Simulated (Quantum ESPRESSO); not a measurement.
**Si: phonon calculation (part 1 of 2)**

The run: phonon calculation of Si (Fd-3m, 2 atoms in the cell). Method and program: Kohn-Sham DFT of a periodic cell, rev-vdW-DF2, PseudoDojo 0.4.1 SR PBE standard, no spin polarisation (Quantum ESPRESSO 7.5).

The structure derives from a Materials Project entry.

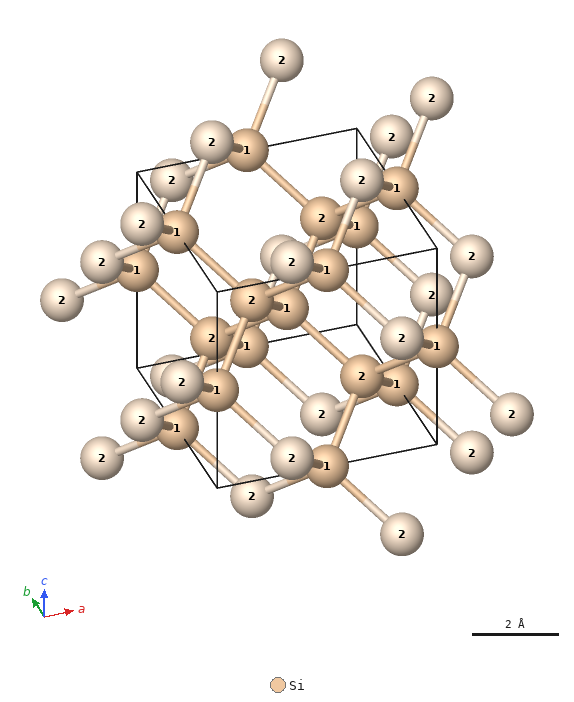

*The structure (ball-and-stick view of the cell 4 times as large as that of the calculation, set on its symmetry axes, seen at an oblique angle; neighbours outside the cell are drawn fainter; atoms are numbered from 1 in the order of the input).*

Near neighbours in the crystal (not all of them lie inside the picture): Si has 4 Si at 2.36 Å.

## Summary

| quantity | value |
| --- | --- |
| outcome | converged |
| space group (tolerance 0.01 Å) | Fd-3m (227) |
| electrons treated | 8 |
| free energy | −230.6447 eV |
| Fermi energy | 6.332 eV |
| gap on the k-point mesh | 0.83 eV |
| pressure | 0.00 GPa |
| final volume | 40.82 Å³ |
| largest force (length of the vector) at the end | under 0.001 eV/Å |
| final cell | a = 3.865 Å, b = 3.865 Å, c = 3.865 Å, α = 60.00°, β = 60.00°, γ = 60.00° |
| ε∞ (xx, yy, zz) | 13.02, 13.02, 13.02 |
| Born charges (mean of the diagonal) | Si1, Si2 (0.00 e) |
| hardware | 1 thread of Arm Neoverse V2, 24 GiB of memory available, shared host |
| wall time | 5.9 min |
| peak memory | 0.11 GiB |

## Remarks

The record of the run, not the program, notes: potentials made for another functional. Points of doubt noted for this run: potentials made for another functional.

## Input
```
&CONTROL
  calculation = 'scf'
  prefix = 'pwscf'
  outdir = './tmp'
  pseudo_dir = './pseudo'
  tprnfor = .true.
  tstress = .true.
  disk_io = 'low'
/
&SYSTEM
  ibrav = 0
  nat = 2
  ntyp = 1
  ecutwfc = 36
  nbnd = 9
  input_dft = 'vdw-df2-b86r'
  occupations = 'smearing'
  smearing = 'fd'
  degauss = 0.00367493
/
&ELECTRONS
  conv_thr = 4d-10
  electron_maxstep = 120
  mixing_beta = 0.5
/
ATOMIC_SPECIES
Si    28.0850 Si.upf
CELL_PARAMETERS angstrom
   0.0000000000    2.7218511865    2.7218511865
   2.7218511865    0.0000000000    2.7218511865
   2.7218511865    2.7218511865    0.0000000000
ATOMIC_POSITIONS crystal
Si     0.5000000000    0.5000000000    0.5000000000
Si     0.7500000000    0.7500000000    0.7500000000
K_POINTS automatic
8 8 8 1 1 1
```

## File relax.in
```
&CONTROL
  calculation = 'vc-relax'
  prefix = 'pwscf'
  outdir = './tmp'
  pseudo_dir = './pseudo'
  tprnfor = .true.
  tstress = .true.
  disk_io = 'low'
  nstep = 40
  forc_conv_thr = 0.0001
  etot_conv_thr = 1d-06
/
&SYSTEM
  ibrav = 0
  nat = 2
  ntyp = 1
  ecutwfc = 36
  nbnd = 9
  input_dft = 'vdw-df2-b86r'
  occupations = 'smearing'
  smearing = 'fd'
  degauss = 0.00367493
/
&ELECTRONS
  conv_thr = 4d-10
  electron_maxstep = 120
  mixing_beta = 0.5
/
&IONS
  ion_dynamics = 'bfgs'
/
&CELL
  cell_dynamics = 'bfgs'
  press = 0
  press_conv_thr = 0.2
/
ATOMIC_SPECIES
Si    28.0850 Si.upf
CELL_PARAMETERS angstrom
   0.0000000000    2.7218511865    2.7218511865
   2.7218511865    0.0000000000    2.7218511865
   2.7218511865    2.7218511865    0.0000000000
ATOMIC_POSITIONS crystal
Si     0.5000000000    0.5000000000    0.5000000000
Si     0.7500000000    0.7500000000    0.7500000000
K_POINTS automatic
8 8 8 1 1 1
```

## File scf2.in
```
&CONTROL
  calculation = 'scf'
  prefix = 'pwscf'
  outdir = './tmp'
  pseudo_dir = './pseudo'
  tprnfor = .true.
  tstress = .true.
  disk_io = 'low'
/
&SYSTEM
  ibrav = 0
  nat = 2
  ntyp = 1
  ecutwfc = 36
  nbnd = 9
  input_dft = 'vdw-df2-b86r'
  occupations = 'fixed'
/
&ELECTRONS
  conv_thr = 1d-13
  electron_maxstep = 120
  mixing_beta = 0.5
  startingpot = 'file'
  startingwfc = 'file'
/
ATOMIC_SPECIES
Si    28.0850 Si.upf
CELL_PARAMETERS angstrom
   0.0000000000    2.7327739782    2.7327739782
   2.7327739782    0.0000000000    2.7327739782
   2.7327739782    2.7327739782    0.0000000000
ATOMIC_POSITIONS crystal
Si     0.5000000000    0.5000000000    0.5000000000
Si     0.7500000000    0.7500000000    0.7500000000
K_POINTS automatic
8 8 8 1 1 1
```

## File ph.in
```
phonons of Si
&INPUTPH
  prefix = 'pwscf'
  outdir = './tmp'
  tr2_ph = 1d-16
  fildyn = 'dyn'
  niter_ph = 60
  alpha_mix(1) = 0.7
  epsil = .true.
/
0.0000000000 0.0000000000 0.0000000000
```

## File dynmat.in
```
&INPUT
  fildyn = 'dyn'
  asr = 'crystal'
  lperm = .true.
  filout = 'dynmat.disp'
  fileig = 'dynmat.eig'
/
```

## File dynmat_lo.in
```
&INPUT
  fildyn = 'dyn'
  asr = 'crystal'
  filout = 'dynmat_lo.disp'
  fileig = 'dynmat_lo.eig'
  q(1) = 0
  q(2) = 0
  q(3) = 1
/
```

## File dyn
```
Dynamical matrix file
phonons of Si                                                              
  1    2   0   7.3032737   0.0000000   0.0000000   0.0000000   0.0000000   0.0000000
Basis vectors
      0.000000000    0.707106781    0.707106781
      0.707106781    0.000000000    0.707106781
      0.707106781    0.707106781    0.000000000
           1  'Si     '    25597.911567706618     
    1    1      0.7071067812      0.7071067812      0.7071067812
    2    1      1.0606601718      1.0606601718      1.0606601718

     Dynamical  Matrix in cartesian axes

     q = (    0.000000000   0.000000000   0.000000000 ) 

    1    1
  0.27022165   0.00000000     0.00000000   0.00000000    -0.00000000   0.00000000
  0.00000000   0.00000000     0.27022165   0.00000000     0.00000000   0.00000000
 -0.00000000   0.00000000    -0.00000000   0.00000000     0.27022165   0.00000000
    1    2
 -0.27005098   0.00000000     0.00000000   0.00000000     0.00000000   0.00000000
  0.00000000   0.00000000    -0.27005098   0.00000000     0.00000000   0.00000000
  0.00000000   0.00000000     0.00000000   0.00000000    -0.27005098   0.00000000
    2    1
 -0.27005098   0.00000000     0.00000000   0.00000000     0.00000000   0.00000000
  0.00000000   0.00000000    -0.27005098   0.00000000     0.00000000   0.00000000
  0.00000000   0.00000000     0.00000000   0.00000000    -0.27005098   0.00000000
    2    2
  0.27022165   0.00000000    -0.00000000   0.00000000    -0.00000000   0.00000000
 -0.00000000   0.00000000     0.27022165   0.00000000    -0.00000000   0.00000000
 -0.00000000   0.00000000    -0.00000000   0.00000000     0.27022165   0.00000000

     Dielectric Tensor:

         13.018178748426          0.000000000000          0.000000000000
          0.000000000000         13.018178748426         -0.000000000000
          0.000000000000         -0.000000000000         13.018178748426

     Effective Charges E-U: Z_{alpha}{s,beta}

     atom #    1
         -0.000386754536         -0.000000000000          0.000000000000
         -0.000000000000         -0.000386754536          0.000000000000
          0.000000000000          0.000000000000         -0.000386754536
     atom #    2
         -0.000386754536          0.000000000000          0.000000000000
          0.000000000000         -0.000386754536          0.000000000000
          0.000000000000          0.000000000000         -0.000386754536

     Diagonalizing the dynamical matrix

     q = (    0.000000000   0.000000000   0.000000000 ) 

 **************************************************************************
     freq (    1) =       0.268628 [THz] =       8.960467 [cm-1]
 ( -0.355861  0.000000  0.459561  0.000000 -0.402699  0.000000 ) 
 ( -0.355861  0.000000  0.459561  0.000000 -0.402699  0.000000 ) 
     freq (    2) =       0.268628 [THz] =       8.960467 [cm-1]
 (  0.498388 -0.000000 -0.051310  0.000000 -0.498975  0.000000 ) 
 (  0.498388 -0.000000 -0.051310  0.000000 -0.498975  0.000000 ) 
     freq (    3) =       0.268628 [THz] =       8.960467 [cm-1]
 ( -0.353514  0.000000 -0.534950  0.000000 -0.298088  0.000000 ) 
 ( -0.353514  0.000000 -0.534950  0.000000 -0.298088  0.000000 ) 
     freq (    4) =      15.113994 [THz] =     504.148583 [cm-1]
 ( -0.221038  0.000000  0.317647  0.000000 -0.591813  0.000000 ) 
 (  0.221038  0.000000 -0.317647  0.000000  0.591813  0.000000 ) 
     freq (    5) =      15.113994 [THz] =     504.148583 [cm-1]
 ( -0.479542  0.000000 -0.510877  0.000000 -0.095100  0.000000 ) 
 (  0.479542  0.000000  0.510877  0.000000  0.095100  0.000000 ) 
     freq (    6) =      15.113994 [THz] =     504.148583 [cm-1]
 (  0.470300  0.000000 -0.371625  0.000000 -0.375118  0.000000 ) 
 ( -0.470300  0.000000  0.371625  0.000000  0.375118  0.000000 ) 
 **************************************************************************
```

Command:
```bash
OMP_NUM_THREADS=1 pw.x -in pw.in > pw.out
OMP_NUM_THREADS=1 pw.x -in relax.in > relax.out
OMP_NUM_THREADS=1 pw.x -in scf2.in > scf2.out
OMP_NUM_THREADS=1 ph.x -in ph.in > ph.out
OMP_NUM_THREADS=1 dynmat.x -in dynmat.in > dynmat.out
OMP_NUM_THREADS=1 dynmat.x -in dynmat_lo.in > dynmat_lo.out
```

## The program's output
```
This program is part of the open-source Quantum ESPRESSO suite
     for quantum simulation of materials; please cite
         "P. Giannozzi et al., J. Phys.:Condens. Matter 21 395502 (2009);
         "P. Giannozzi et al., J. Phys.:Condens. Matter 29 465901 (2017);
         "P. Giannozzi et al., J. Chem. Phys. 152 154105 (2020);
          URL
     in publications or presentations arising from this work. More details at

     IMPORTANT: XC functional enforced from input :
     Exchange-correlation= VDW-DF2-B86R
                           (   1   4  26   0   2   0   0)
     Any further DFT definition will be discarded
     Please, verify this is what you really want

     Message from routine setup:
     using ibrav=0 with symmetry is DISCOURAGED, use correct ibrav instead

     G-vector sticks info
     --------------------
     sticks:   dense  smooth     PW     G-vecs:    dense   smooth      PW
     Sum         517     517    163                 7823     7823    1459

     Using Slab Decomposition

     bravais-lattice index     =            0
     lattice parameter (alat)  =       7.2741  a.u.
     unit-cell volume          =     272.1571 (a.u.)^3
     number of atoms/cell      =            2
     number of atomic types    =            1
     number of electrons       =         8.00
     number of Kohn-Sham states=            9
     kinetic-energy cutoff     =      36.0000  Ry
     charge density cutoff     =     144.0000  Ry
     scf convergence threshold =      4.0E-10
     mixing beta               =       0.5000
     number of iterations used =            8  plain     mixing
     Exchange-correlation= VDW-DF2-B86R
                           (   1   4  26   0   2   0   0)

     celldm(1)=   7.274083  celldm(2)=   0.000000  celldm(3)=   0.000000
     celldm(4)=   0.000000  celldm(5)=   0.000000  celldm(6)=   0.000000

     crystal axes: (cart. coord. in units of alat)
               a(1) = (   0.000000   0.707107   0.707107 )
               a(2) = (   0.707107   0.000000   0.707107 )
               a(3) = (   0.707107   0.707107   0.000000 )

     reciprocal axes: (cart. coord. in units 2 pi/alat)
               b(1) = ( -0.707107  0.707107  0.707107 )
               b(2) = (  0.707107 -0.707107  0.707107 )
               b(3) = (  0.707107  0.707107 -0.707107 )

     PseudoPot. # 1 for Si read from file:
     Si.upf
     Pseudo is Norm-conserving + core correction, Zval =  4.0
     Generated using ONCVPSP code by D. R. Hamann
     Using radial grid of 1510 points,  6 beta functions with:
                l(1) =   0
                l(2) =   0
                l(3) =   1
                l(4) =   1
                l(5) =   2
                l(6) =   2

     atomic species   valence    mass     pseudopotential
     Si                4.00    28.08500     Si( 1.00)

     48 Sym. Ops., with inversion, found (24 have fractional translation)

   Cartesian axes

     site n.     atom                  positions (alat units)
         1        Si     tau(   1) = (   0.7071068   0.7071068   0.7071068  )
         2        Si     tau(   2) = (   1.0606602   1.0606602   1.0606602  )

     number of k points=    60  Fermi-Dirac smearing, width (Ry)=  0.0037
                       cart. coord. in units 2pi/alat
        k(    1) = (   0.0441942   0.0441942   0.0441942), wk =   0.0078125
        k(    2) = (   0.1325825   0.1325825  -0.0441942), wk =   0.0234375
        k(    3) = (   0.2209709   0.2209709  -0.1325825), wk =   0.0234375
        k(    4) = (   0.3093592   0.3093592  -0.2209709), wk =   0.0234375
        k(    5) = (  -0.3093592  -0.3093592   0.3977476), wk =   0.0234375
        k(    6) = (  -0.2209709  -0.2209709   0.3093592), wk =   0.0234375
        k(    7) = (  -0.1325825  -0.1325825   0.2209709), wk =   0.0234375
        k(    8) = (  -0.0441942  -0.0441942   0.1325825), wk =   0.0234375
        k(    9) = (   0.2209709   0.0441942   0.0441942), wk =   0.0234375
        k(   10) = (   0.3093592   0.1325825  -0.0441942), wk =   0.0468750
        k(   11) = (   0.3977476   0.2209709  -0.1325825), wk =   0.0468750
        k(   12) = (  -0.2209709  -0.3977476   0.4861359), wk =   0.0468750
        k(   13) = (  -0.1325825  -0.3093592   0.3977476), wk =   0.0468750
        k(   14) = (  -0.0441942  -0.2209709   0.3093592), wk =   0.0468750
        k(   15) = (   0.0441942  -0.1325825   0.2209709), wk =   0.0468750
        k(   16) = (   0.3977476   0.0441942   0.0441942), wk =   0.0234375
        k(   17) = (   0.4861359   0.1325825  -0.0441942), wk =   0.0468750
        k(   18) = (  -0.1325825  -0.4861359   0.5745243), wk =   0.0468750
        k(   19) = (  -0.0441942  -0.3977476   0.4861359), wk =   0.0468750
        k(   20) = (   0.0441942  -0.3093592   0.3977476), wk =   0.0468750
        k(   21) = (   0.1325825  -0.2209709   0.3093592), wk =   0.0468750
        k(   22) = (   0.5745243   0.0441942   0.0441942), wk =   0.0234375
        k(   23) = (  -0.0441942  -0.5745243   0.6629126), wk =   0.0468750
        k(   24) = (   0.0441942  -0.4861359   0.5745243), wk =   0.0468750
        k(   25) = (   0.1325825  -0.3977476   0.4861359), wk =   0.0468750
        k(   26) = (   0.2209709  -0.3093592   0.3977476), wk =   0.0468750
        k(   27) = (  -0.6629126   0.0441942   0.0441942), wk =   0.0234375
        k(   28) = (  -0.5745243   0.1325825  -0.0441942), wk =   0.0468750
        k(   29) = (  -0.4861359   0.2209709  -0.1325825), wk =   0.0468750
        k(   30) = (  -0.4861359   0.0441942   0.0441942), wk =   0.0234375
        k(   31) = (  -0.3977476   0.1325825  -0.0441942), wk =   0.0468750
        k(   32) = (  -0.3093592   0.0441942   0.0441942), wk =   0.0234375
        k(   33) = (   0.1325825   0.1325825   0.1325825), wk =   0.0078125
        k(   34) = (   0.2209709   0.2209709   0.0441942), wk =   0.0234375
        k(   35) = (   0.3093592   0.3093592  -0.0441942), wk =   0.0234375
        k(   36) = (  -0.3093592  -0.3093592   0.5745243), wk =   0.0234375
        k(   37) = (  -0.2209709  -0.2209709   0.4861359), wk =   0.0234375
        k(   38) = (  -0.1325825  -0.1325825   0.3977476), wk =   0.0234375
        k(   39) = (   0.3093592   0.1325825   0.1325825), wk =   0.0234375
        k(   40) = (   0.3977476   0.2209709   0.0441942), wk =   0.0468750
        k(   41) = (  -0.2209709  -0.3977476   0.6629126), wk =   0.0468750
        k(   42) = (  -0.1325825  -0.3093592   0.5745243), wk =   0.0468750
        k(   43) = (  -0.0441942  -0.2209709   0.4861359), wk =   0.0468750
        k(   44) = (   0.4861359   0.1325825   0.1325825), wk =   0.0234375
        k(   45) = (  -0.1325825  -0.4861359   0.7513010), wk =   0.0468750
        k(   46) = (  -0.0441942  -0.3977476   0.6629126), wk =   0.0468750
        k(   47) = (   0.0441942  -0.3093592   0.5745243), wk =   0.0468750
        k(   48) = (  -0.7513010   0.1325825   0.1325825), wk =   0.0234375
        k(   49) = (  -0.6629126   0.2209709   0.0441942), wk =   0.0468750
        k(   50) = (  -0.5745243   0.1325825   0.1325825), wk =   0.0234375
        k(   51) = (   0.2209709   0.2209709   0.2209709), wk =   0.0078125
        k(   52) = (   0.3093592   0.3093592   0.1325825), wk =   0.0234375
        k(   53) = (  -0.3093592  -0.3093592   0.7513010), wk =   0.0234375
        k(   54) = (  -0.2209709  -0.2209709   0.6629126), wk =   0.0234375
        k(   55) = (   0.3977476   0.2209709   0.2209709), wk =   0.0234375
        k(   56) = (  -0.2209709  -0.3977476   0.8396893), wk =   0.0468750
        k(   57) = (  -0.1325825  -0.3093592   0.7513010), wk =   0.0468750
        k(   58) = (  -0.8396893   0.2209709   0.2209709), wk =   0.0234375
        k(   59) = (   0.3093592   0.3093592   0.3093592), wk =   0.0078125
        k(   60) = (  -0.3093592  -0.3093592   0.9280777), wk =   0.0234375

     Dense  grid:     7823 G-vectors     FFT dimensions: (  32,  32,  32)

     Initial potential from superposition of free atoms

     starting charge       7.9988, renormalised to       8.0000

     %%%%%%%%%%%%%%%%%%%%%%%%%%%%%%%%%%%%%%%%%%%%%%%%%%%%%%%%%%%%%%%%%%%%%%%%
     %                                                                      %
     % You are using vdW-DF, which was implemented by the Thonhauser group. %
     % Please cite the following two papers that made this development      %
     % possible and the two reviews that describe the various versions:     %
     %                                                                      %
     %   T. Thonhauser et al., PRL 115, 136402 (2015).                      %
     %   T. Thonhauser et al., PRB 76, 125112 (2007).                       %
     %   K. Berland et al., Rep. Prog. Phys. 78, 066501 (2015).             %
     %   D.C. Langreth et al., J. Phys.: Condens. Matter 21, 084203 (2009). %
     %                                                                      %
     % If you are calculating stress with vdW-DF, please also cite:         %
     %                                                                      %
     %   R. Sabatini et al., J. Phys.: Condens. Matter 24, 424209 (2012).   %
     %                                                                      %
     %%%%%%%%%%%%%%%%%%%%%%%%%%%%%%%%%%%%%%%%%%%%%%%%%%%%%%%%%%%%%%%%%%%%%%%%
```
